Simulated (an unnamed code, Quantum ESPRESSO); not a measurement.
System: ZrO2, space group P4_2/nmc.

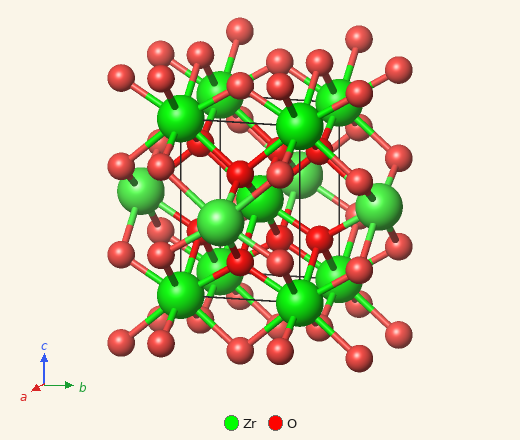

The structure (zirconium green, oxygen red). Some periodic images of atoms are drawn too.

```
Zr O
1.0
     3.55842    0.00000    0.00000
     0.00000    3.55842    0.00000
     0.00000    0.00000    5.11166
Zr O
2 4
Direct
  0.00000 0.00000 0.00000
  0.50000 0.50000 0.50000
  0.00000 0.50000 0.20727
  0.00000 0.50000 0.70727
  0.50000 0.00000 0.29273
  0.50000 0.00000 0.79273
```

Level of theory: DFT LDA, scalar-relativistic, plane waves, PAW, in the unnamed code. Run with cutoff 420 eV, 8×8×4 k-mesh, fixed occupations, PAW set soft 2.

What does the calculation give for the Born charge (rows field, columns displacement)?

Neutrality makes the Born charges add up to zero. The most electronegative element, O, alone carries negative charge. Symmetry leaves 2 kinds of site among the 6 atoms, and equivalent atoms share their principal values. Mean Born charge (rows field, columns displacement): Zr1 5.52, O3 -2.76 e.

Born charge (rows field, columns displacement) (e), principal values of the symmetric part by kind of site:

```tsv
atom	atoms with these values	low	middle	high	mean
Zr1	2	5.08	5.74	5.74	5.52
O3	4	-3.55	-2.54	-2.19	-2.76
```

In full for O3:

```
-2.19  0.00  0.00
 0.00 -3.55  0.00
 0.00  0.00 -2.54
```

Measured cost: 65 s on 4 threads of Arm Neoverse V1, shared host (unnamed code, DFPT phonons, LDA, ZrO2, 6 atoms, k-mesh 8×8×4, cutoff 420 eV).

[Host names and launcher messages were left out of these logs when they were recorded.]

[Logs are printed without paths, hosts, clocks, repeated set-up lines and the standing remarks that a program may print on its own settings, such as how far it seeks lower states.]

[Hosts, paths, dates, database ids (printed as entryN), source tags and the programs' standing remarks are cut or masked in the printed files.]

[This study's Quantum ESPRESSO runs used version 7.5.]
